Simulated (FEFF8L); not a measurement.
# Fine structure above the Eu L₃ edge of EuCuAs

EuCuAs (space group P6₃/mmc, No. 194), with a = 4.199 Å and c = 8.334 Å. The EXAFS of the Eu atoms was computed with FEFF from the structure: scattering paths within 6.5 Å, amplitude factor 0.9. Left: the oscillations, weighted by k². Right: the size of their Fourier transform over k from 3 to 11 1/Å. Ticks at the foot mark the neighbours' distances.

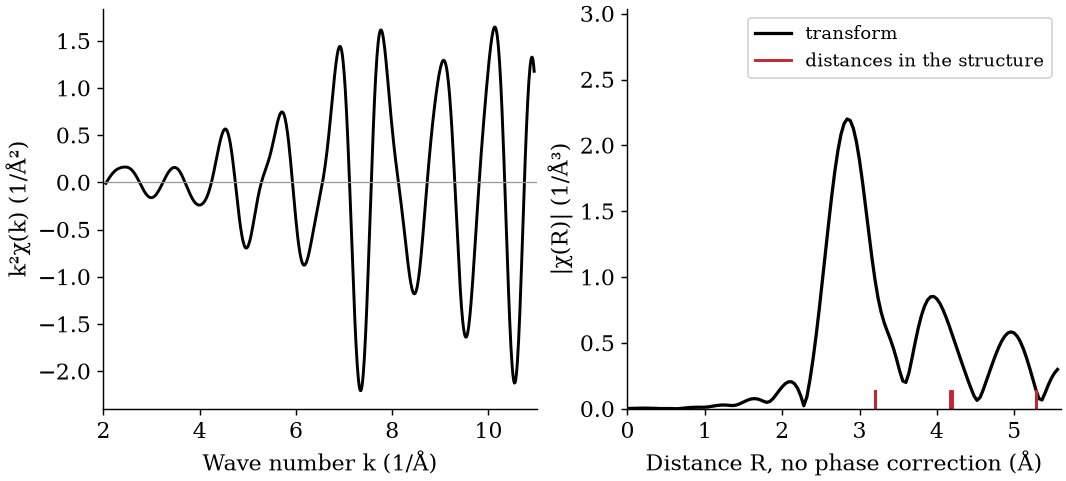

The nearest neighbours are six Cu at 3.20 Å, six As at 3.20 Å, eight Eu at 4.17 to 4.20 Å, six As at 5.28 Å and six Cu at 5.28 Å. The transform's peaks needn't stand at these distances: no phase correction is made, shells interfere, scattering over several neighbours adds peaks of its own, and a heavy neighbour alone can give two peaks. The highest peak lies at 2.85 Å. The curves are for 77 K; the thermal damping follows a Debye model with 220 K, an assumed value. One Debye temperature serves for all pairs, so stiff bonds are damped too much and soft ones too little. The cell comes from a calculation, not from diffraction.

Measured cost: 0.78 s on 1 thread of Arm Neoverse V2, shared host (FEFF8L, EXAFS paths, EuCuAs, core hole full).
